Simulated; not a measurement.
# GeH₂+ (doublet): correlated methods under varied settings at distance Ge1–H2 = 3.351 Å

What do other methods and options give for GeH₂+ (doublet) at this geometry, and how long do they take?

Computed with an electronic-structure code, Gaussian basis. Level: the settings change from run to run.

20 further runs of the same task are left out: 2 for a known fault of the program, 15 that didn't finish, 3 set aside as unsound or not needed.

**1. What is computed**

The geometry derives from a PBE0/def2-TZVP stationary point (not a proven minimum). One bond is set to the value named and the two fragments are kept rigid. No spin-orbit coupling is included. The filled d shell of Ge may be among the frozen orbitals whatever the setting's name suggests; the logs give the count.

3 atoms, charge 1, spin multiplicity 2.

Atoms are counted from 1 here; the program's logs count them from 0.

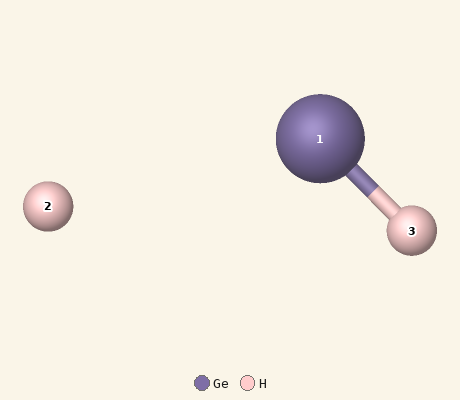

The geometry (germanium purple, hydrogen pink); atoms are numbered from 1 in the order of the file.

**2. BCCD on ROHF/aug-cc-pVDZ**

Contents of in.yaml:

```yaml
crystal:
  periodic: [false, false, false]
  atoms:
    - {symbol: Ge, position_ang: [0.000000, -0.032639, 0.021135]}
    - {symbol: H, position_ang: [0.000000, 1.619770, -2.894126]}
    - {symbol: H, position_ang: [0.000000, 0.732481, 1.370997]}
basis:
  gaussian: {orbitals: aug-cc-pVDZ}
total_charge: 1
magnetization: {spin_polarized: false, initial_magnetization: 1}
correlation: {method: bccd, electrons: valence, diis_vectors: 12}
output: {forces: true}
```

Started as:

```bash
$ dft run in.yaml --threads 1 --pin off --events-out ev --progress --plain --max-ram 2393MiB
```

What it wrote, shortened:

```text
Functional definition: HF
  name "HF"
  cite "Fock, Z. Phys. 61, 126 (1930) doi:10.1007/BF01340294"
  parent pbe
[...]
576 factors; integrals over basis functions are off by at most 8.2e-4 eV
[...]
mean field -56493.46215029 eV, -2076.0964413791 hartree, gradient 8.4e-7 eV, S^2 0.750000; 0 other end points of the search recorded, 0 dependent functions left out
[...]
9 core orbitals not correlated: weight in the atoms' cores, before any rotation towards them, 1.000 or more for the frozen orbitals, at most 0.000 for the correlated occupied ones
reference -56493.46215029 eV, -2076.0964413791 hartree; 8, 7 occupied and 37, 38 virtual orbitals, 576 factors
second order -1.99551021 eV of doubles, -0.00042796 eV of singles
cycle   1  -2.37685913 eV  change   -3.8e-1 eV  update   6.0e-2
[...]
cycle  14  -2.58495850 eV  change   -1.0e-6 eV  update   1.8e-6
[...]
Total energy: -56496.04710879 eV, -2076.1914368519 hartree
Atom 0 at     0.000000    -0.032639     0.021135 Å, force     0.000000    -0.302406    -0.517071 eV/Å
Atom 1 at     0.000000     1.619770    -2.894126 Å, force     0.000000    -0.006088     0.043446 eV/Å
Atom 2 at     0.000000     0.732481     1.370997 Å, force    -0.000000     0.308494     0.473625 eV/Å
Dipole moment:    -0.000000     0.025866     0.075324 e Å
```

Wall time 19 s (1 thread of AMD EPYC, shared host); peak memory 0.26 GiB.

From the report: correlation -2.5850 eV; largest double amplitude 0.06.

**3. HF/aug-cc-pVDZ**

in.yaml, as its differences from that of step 2:

```diff
@@ -10,3 +10,3 @@
 magnetization: {spin_polarized: false, initial_magnetization: 1}
-correlation: {method: bccd, electrons: valence, diis_vectors: 12}
-output: {forces: true}
+hamiltonian: {xc: hf}
+output: {orbitals: {seedname: orbitals}}
```

Same command.

What it wrote:

```text
Functional definition: HF
  name "HF"
  cite "Fock, Z. Phys. 61, 126 (1930) doi:10.1007/BF01340294"
  parent pbe
  exchange = exact_x
  correlation = 0
576 factors; integrals over basis functions are off by at most 8.2e-4 eV
mean field evaluation 1: about -56491.6725 eV, gradient 9.0e0 eV
mean field evaluation 2: about -56491.6724 eV, gradient 9.0e0 eV
mean field evaluation 4: about -56493.4288 eV, gradient 1.4e0 eV
mean field evaluation 8: about -56493.4621 eV, gradient 6.9e-2 eV
mean field -56493.46215029 eV, -2076.0964413791 hartree, gradient 2.0e-5 eV, S^2 0.750000; 0 other end points of the search recorded, 0 dependent functions left out
reference -56493.46215029 eV, -2076.0964413791 hartree; 17, 16 occupied and 37, 38 virtual orbitals, 576 factors
Total energy: -56493.46215029 eV, -2076.0964413791 hartree
```

Run time: 1.4 s. Hardware: 1 thread of AMD EPYC, shared host.

**4. CCSD(T) on UHF/STO-3G**

Contents of in.yaml:

```yaml
crystal:
  periodic: [false, false, false]
  atoms:
    - {symbol: Ge, position_ang: [0.000000, -0.032639, 0.021135]}
    - {symbol: H, position_ang: [0.000000, 1.619770, -2.894126]}
    - {symbol: H, position_ang: [0.000000, 0.732481, 1.370997]}
basis:
  gaussian: {orbitals: STO-3G, fitting: {mean_field: def2-universal-jkfit}}
total_charge: 1
magnetization: {spin_polarized: true, initial_magnetization: 1}
correlation: {method: ccsd_t, electrons: outside_noble_gas}
```

The command is unchanged.

What it wrote, shortened:

```text
Functional definition: HF
  name "HF"
  cite "Fock, Z. Phys. 61, 126 (1930) doi:10.1007/BF01340294"
  parent pbe
[...]
302 factors; integrals over basis functions are off by at most 1.6e-2 eV
[...]
mean field -55852.05254774 eV, -2052.5250732484 hartree, gradient 2.8e-6 eV, S^2 0.771564; 13 other end points of the search recorded, 0 dependent functions left out
determinant -55852.05254774 eV, -2052.5250732484 hartree, with singles and doubles -55853.26206864 eV, -2052.5695223216 hartree
determinant -55850.43276964 eV, -2052.4655475012 hartree, with singles and doubles -55851.09208211 eV, -2052.4897767877 hartree
determinant -55850.42614578 eV, -2052.4653040789 hartree, with singles and doubles -55851.08282618 eV, -2052.4894366386 hartree
determinant -55849.50907536 eV, -2052.4316023627 hartree, with singles and doubles -55850.57177277 eV, -2052.4706557720 hartree
determinant -55849.48892010 eV, -2052.4308616704 hartree, with singles and doubles -55850.55216536 eV, -2052.4699352130 hartree
determinant -55849.48194780 eV, -2052.4306054432 hartree, with singles and doubles -55850.54991331 eV, -2052.4698524519 hartree
determinant -55849.47651857 eV, -2052.4304059227 hartree, with singles and doubles -55850.54276473 eV, -2052.4695897463 hartree
14 core orbitals not correlated: weight in the atoms' cores, before any rotation towards them, 0.975 or more for the frozen orbitals, at most 0.015 for the correlated occupied ones
reference -55852.05254774 eV, -2052.5250732484 hartree; 3, 2 occupied and 3, 4 virtual orbitals, 302 factors
second order -0.72108705 eV of doubles, -0.00000000 eV of singles
cycle   1  -1.21006536 eV  change   -5.4e-4 eV  update   5.6e-4
[...]
cycle   9  -1.21080513 eV  change   -1.4e-6 eV  update   1.8e-6
perturbative correction -0.00170477 eV, -0.0000626492 hartree
Total energy: -55853.26505763 eV, -2052.5696321653 hartree
```

It took 2.3 s on 1 thread of AMD EPYC, shared host.

From the report: ⟨S²⟩ of the determinant 0.772 (pure doublet: 0.75); correlation -1.2125 eV; T1 0.027; largest double amplitude 0.09.

**5. CCSD(T) on UHF/cc-pVTZ-DK**

in.yaml, as its differences from that of step 4:

```diff
@@ -7,3 +7,3 @@
 basis:
-  gaussian: {orbitals: STO-3G, fitting: {mean_field: def2-universal-jkfit}}
+  gaussian: {orbitals: cc-pVTZ-DK}
 total_charge: 1
```

Same command.

What it wrote, shortened:

```text
Functional definition: HF
  name "HF"
  cite "Fock, Z. Phys. 61, 126 (1930) doi:10.1007/BF01340294"
  parent pbe
[...]
425 factors; integrals over basis functions are off by at most 1.2e-3 eV
[...]
mean field -57085.96585905 eV, -2097.8705510627 hartree, gradient 3.7e-6 eV, S^2 0.760201; 12 other end points of the search recorded, 0 dependent functions left out
determinant -57085.96585905 eV, -2097.8705510627 hartree, with singles and doubles -57088.33896851 eV, -2097.9577612267 hartree
determinant -57084.20588236 eV, -2097.8058731122 hartree, with singles and doubles -57085.94518529 eV, -2097.8697913162 hartree
determinant -57084.20037334 eV, -2097.8056706596 hartree, with singles and doubles -57085.95073320 eV, -2097.8699951978 hartree
determinant -57083.68160411 eV, -2097.7866062421 hartree, with singles and doubles -57085.52943763 eV, -2097.8545128715 hartree
determinant -57083.64482265 eV, -2097.7852545482 hartree, with singles and doubles -57085.48514719 eV, -2097.8528852276 hartree
determinant -57083.64350801 eV, -2097.7852062361 hartree, with singles and doubles -57085.48567392 eV, -2097.8529045847 hartree
determinant -57083.60863053 eV, -2097.7839245122 hartree, with singles and doubles -57085.44651599 eV, -2097.8514655572 hartree
14 core orbitals not correlated: weight in the atoms' cores, before any rotation towards them, 1.000 or more for the frozen orbitals, at most 0.000 for the correlated occupied ones
reference -57085.96585905 eV, -2097.8705510627 hartree; 3, 2 occupied and 54, 55 virtual orbitals, 425 factors
second order -1.76760446 eV of doubles, -0.00000000 eV of singles
cycle   1  -2.29827631 eV  change   -1.3e-1 eV  update   1.6e-2
[...]
cycle  12  -2.30226650 eV  change    1.6e-6 eV  update   3.7e-6
perturbative correction -0.03650913 eV, -0.0013416857 hartree
Total energy: -57088.30463468 eV, -2097.9564994819 hartree
Relativity: scalar
```

Run time: 17 s. Hardware: 1 thread of AMD EPYC, shared host.

From the report: ⟨S²⟩ of the determinant 0.760 (pure doublet: 0.75); correlation -2.3388 eV; T1 0.018; largest double amplitude 0.06.

**6. BCCD(T) on UHF/aug-cc-pVDZ**

in.yaml, as its differences from that of step 5:

```diff
@@ -7,5 +7,6 @@
 basis:
-  gaussian: {orbitals: cc-pVTZ-DK}
+  gaussian: {orbitals: aug-cc-pVDZ}
 total_charge: 1
 magnetization: {spin_polarized: true, initial_magnetization: 1}
-correlation: {method: ccsd_t, electrons: outside_noble_gas}
+correlation: {method: bccd_t, electrons: outside_noble_gas, diis_vectors: 1}
+output: {forces: true}
```

Same command.

What it wrote, shortened:

```text
Functional definition: HF
  name "HF"
  cite "Fock, Z. Phys. 61, 126 (1930) doi:10.1007/BF01340294"
  parent pbe
[...]
576 factors; integrals over basis functions are off by at most 8.2e-4 eV
[...]
mean field -56493.46635412 eV, -2076.0965958671 hartree, gradient 6.0e-6 eV, S^2 0.768121; 9 other end points of the search recorded, 0 dependent functions left out
determinant -56493.46635412 eV, -2076.0965958671 hartree, with singles and doubles -56495.57364756 eV, -2076.1740374725 hartree
determinant -56491.78469514 eV, -2076.0347960395 hartree, with singles and doubles -56493.29969341 eV, -2076.0904711991 hartree
determinant -56491.21602990 eV, -2076.0138979774 hartree, with singles and doubles -56492.87784923 eV, -2076.0749687112 hartree
determinant -56491.17612932 eV, -2076.0124316582 hartree, with singles and doubles -56492.82765928 eV, -2076.0731242647 hartree
[...]
14 core orbitals not correlated: weight in the atoms' cores, before any rotation towards them, 1.000 or more for the frozen orbitals, at most 0.000 for the correlated occupied ones
reference -56493.46635412 eV, -2076.0965958671 hartree; 3, 2 occupied and 37, 38 virtual orbitals, 576 factors
second order -1.50779535 eV of doubles, -0.00000000 eV of singles
cycle   1  -2.10265967 eV  change   -3.3e-2 eV  update   1.1e-2
[...]
cycle  26  -2.10268830 eV  change   -1.9e-8 eV  update   1.5e-7
perturbative correction -0.02799666 eV, -0.0010288585 hartree
[...]
Total energy: -56495.59703909 eV, -2076.1748970953 hartree
Atom 0 at     0.000000    -0.032639     0.021135 Å, force     0.000000    -0.365234    -0.628137 eV/Å
Atom 1 at     0.000000     1.619770    -2.894126 Å, force    -0.000000    -0.006173     0.043665 eV/Å
Atom 2 at     0.000000     0.732481     1.370997 Å, force    -0.000000     0.371407     0.584472 eV/Å
Dipole moment:    -0.000000     0.024970     0.073126 e Å
```

Wall time 19 s (1 thread of AMD EPYC, shared host).

From the report: ⟨S²⟩ of the determinant 0.768 (pure doublet: 0.75); correlation -2.1307 eV; largest double amplitude 0.06.

**7. The runs in one table**

Where basis and cores are those of an earlier FCI/aug-cc-pVDZ run (-56495.6069 eV), and the state is the same kind, the miss against it is given.

```csv
level,correlated,functions,energy (eV),from FCI (meV),time
BCCD on ROHF/aug-cc-pVDZ,valence,54,-56496.0471,,19 s
HF/aug-cc-pVDZ,,54,-56493.4622,2144.8,1.4 s
CCSD(T) on UHF/STO-3G,outside noble gas,20,-55853.2651,,2.3 s
CCSD(T) on UHF/cc-pVTZ-DK,outside noble gas,71,-57088.3046,,17 s
BCCD(T) on UHF/aug-cc-pVDZ,outside noble gas,54,-56495.5970,9.9,19 s
```

**8. Outcome**

```
quantity                           value
    runs                               5
quickest           HF/aug-cc-pVDZ, 1.4 s
 slowest  BCCD on ROHF/aug-cc-pVDZ, 19 s
```

What this shows: Total energies in different bases, with other cores or another treatment of relativity can't be set against each other. BCCD on ROHF/aug-cc-pVDZ took 14 times as long as HF/aug-cc-pVDZ; the jobs differ in more than the method. Hartree-Fock, CASSCF and CASCI lack dynamic correlation by design.
